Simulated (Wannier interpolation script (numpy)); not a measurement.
# FePt: anomalous Hall effect against filling

Tetraferroplatinum (FePt), tetragonal, space group P4/mmm (No. 123), with a = 2.724 Å and c = 3.720 Å. The ferromagnetic state has a spin moment of 3.33 μB a primitive cell. PBE with spin–orbit coupling in Quantum ESPRESSO, Wannier interpolation from 5 × 5 × 4 to 90 × 90 × 72 k-points, with Fermi occupations at 300 K. Moments lie along the c axis. The conductivity is counted along the magnetisation, which points against the majority spins.

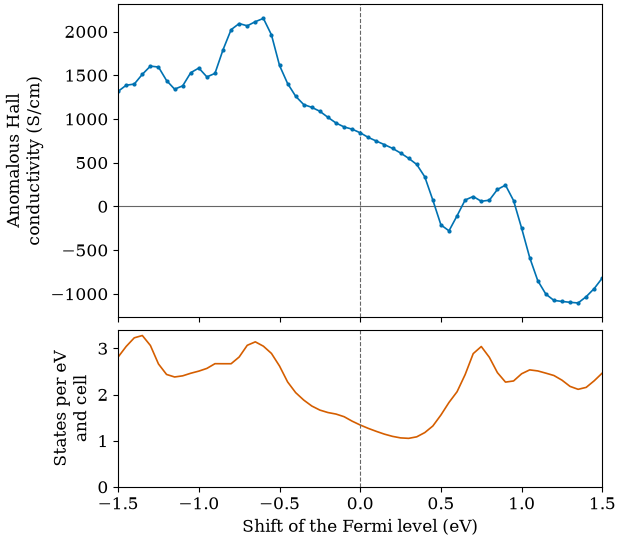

At the Fermi level the anomalous Hall conductivity is 842 S/cm. Within 0.1 eV to either side it lies between 747 and 908 S/cm. The curve crosses zero at about +0.45, +0.65 and +0.95 eV. The curve lies farthest from zero at −0.60 eV, with 2150 S/cm. Other potentials or Wannier functions can move such values by a tenth or more. Small kinks in the curve can come from the finite mesh. The lower panel shows the density of states on the same axis. The bands are held fixed while the Fermi level moves. Impurity scattering (skew scattering, side jump) isn't included.

Unless a measurement is named, the values are calculated.

Wall times in the study that this comes from, which may hold more runs than are used here (PBE, spin-orbit, FePt, 2 atoms, cutoff 1047.6 eV), on shared hosts:

| program | run | k-mesh | hardware | wall time |
| --- | --- | --- | --- | --- |
| Quantum ESPRESSO's pw.x | SCF | 8×8×6 | 4 MPI ranks of Intel Xeon at 2.70GHz | 1.7 min |
| Quantum ESPRESSO's pw.x | states at fixed density | 5×5×4 | 4 MPI ranks of Intel Xeon at 2.70GHz | 2.7 min |
| Wannier interpolation script | sums over meshes up to 90×90×72 | 5×5×4 | 4 threads of Intel Xeon at 2.70GHz | 2.4 min |

Each time is that of one step. Some steps read the files of earlier runs, which need not all be listed here.
